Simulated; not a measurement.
# Relaxation around Pt on the Mg site in MgF₂

Pt on the Mg site in MgF₂, a crystal with space group P4₂/mnm: charge state −1, in a supercell of 72 atoms whose total spin moment was set to 1 μB. The atoms were relaxed with PBEsol.

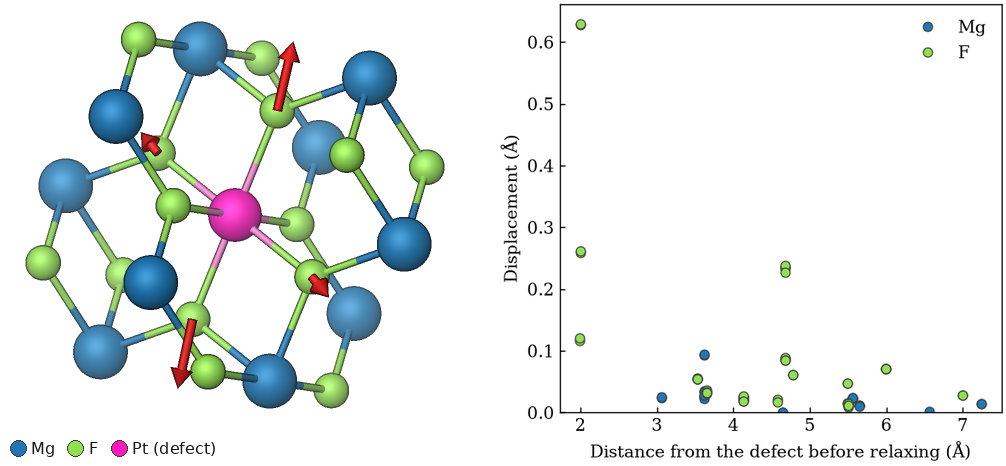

Left: the surroundings of the defect before relaxing, with arrows 2 times as long as the displacements. Right: how far each other atom moves.

The nearest neighbours of the Pt atom are six F. Their distance from it grows from 2.00 to 2.33 Å on average. They don't all do so alike: afterwards they lie between 2.11 and 2.62 Å away. The largest displacement of another atom is 0.63 Å; beyond 4.6 Å, half the shortest distance between a defect and its periodic image, no atom moves by more than 0.24 Å.

The run (relaxation of atoms, PBEsol, spin-polarised, Mg23PtF48, 72 atoms, charge -1, k-mesh 1×1×1, cutoff 420 eV) took 4.3 min on 4 threads of Arm Neoverse V1, shared host.
